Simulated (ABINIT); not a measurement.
# Phonon dispersion of Ba

Barium (Ba, space group Im3̄m, No. 229); a = 4.891 Å. Frequencies computed with PBEsol in ABINIT by density-functional perturbation theory on 4 × 4 × 4 wavevectors (a plane-wave cutoff of 585 eV and 8 × 8 × 8 k-points), at the computed lattice constants. The density of states is smoothed a little.

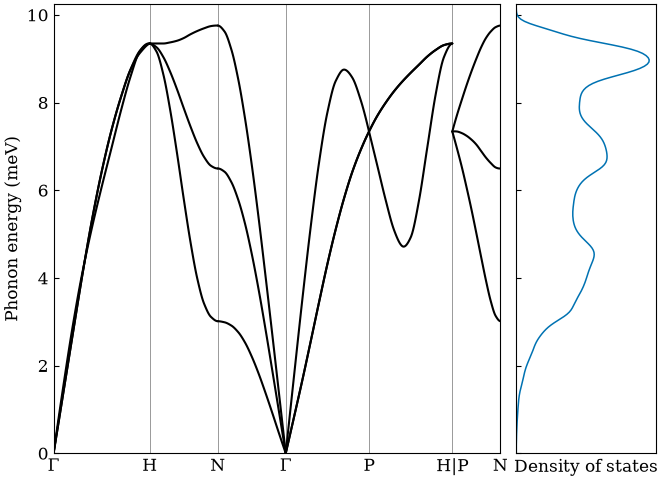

## Questions

1. What do the slopes of the acoustic branches at Γ tell?
2. What is the highest frequency on the path, in meV and in cm⁻¹?
3. How many atoms does the primitive cell hold, judging by the number of branches?
4. Which of the acoustic branches coincide along a line from Γ?

## Answers

1. The slopes of the acoustic branches next to Γ give speeds of sound towards H of 1.6 km/s for the two transverse waves and 1.8 km/s for the longitudinal one.
2. 9.8 meV, which is 78.7 cm⁻¹.
3. One: there are 3 branches, three for each atom.
4. Along Γ–P, for example, the two lowest branches coincide: they are the transverse acoustic pair, which reaches 7.3 meV at P.

Measured cost of this study's runs, whether or not they are used above (ABINIT, PBEsol, Ba, 1 atom, k-mesh 8×8×8, cutoff 21.5 Ha), on shared hosts:

| run | q-mesh | hardware | wall time |
| --- | --- | --- | --- |
| single point | – | 4 MPI ranks of AMD EPYC 9R14 (Zen 4) | 6.2 s |
| phonons by linear response | 4×4×4 | 4 MPI ranks of AMD EPYC 9R14 (Zen 4) | 8.3 min |
| phonon dispersion | 4×4×4 | 1 thread of AMD EPYC 9R14 (Zen 4) | 0.76 s |

Each time is that of one step. Some steps read the files of earlier runs, which need not all be listed here.
